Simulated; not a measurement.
# InSe: n-type power factor against doping

InSe (space group C2/m, No. 12), a = 11.749 Å, b = 4.111 Å, c = 4.564 Å and β = 110.6°, at 600 K. Bands from the unnamed code (PBEsol, 10 × 10 × 10 k-points) were interpolated to a fine mesh. Transport follows from them with one relaxation time τ for all states and with bands that stay as they are when carriers are added. The cell was relaxed with the same functional.

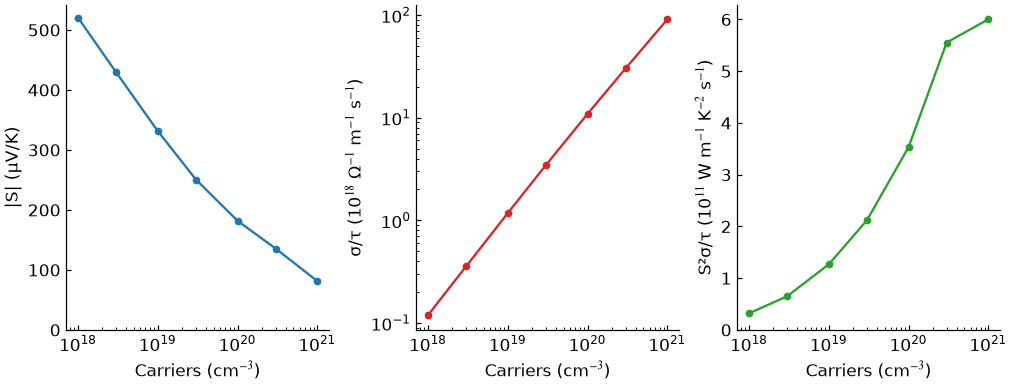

More electrons conduct better but lower |S|; S²σ weighs the two. Here S²σ/τ still rises at 10²¹ cm⁻³, the heaviest doping shown, where |S| is 81 µV/K. To turn this into a power factor one needs τ, which these bands don't give: with τ = 10 fs it would be 60 µW cm⁻¹ K⁻². Dopants may not dissolve in such amounts. Spin–orbit coupling is left out.

Unless a measurement is named, the values are calculated.

Wall times in the study that this comes from, which may hold more runs than are used here (unnamed code, PBEsol, InSe, 4 atoms, cutoff 420 eV), all on 2 threads of Intel Xeon Platinum 8488C (Sapphire Rapids), shared host:

| run | k-mesh | dense mesh | runs | wall time |
| --- | --- | --- | --- | --- |
| SCF | 6×6×4 | – | 1 | 3.1 s |
| cell relaxation | 6×6×6 | – | 1 | 24 s |
| cell relaxation | 8×8×6 | – | 2 | 33 to 68 s each |
| SCF, dense-mesh levels and bands, from a saved state | 8×8×6 | 10×10×10 | 1 | 21 s |
| SCF and states at listed k-points, from a saved state | 8×8×6 | – | 3 | 9 to 18 s each |
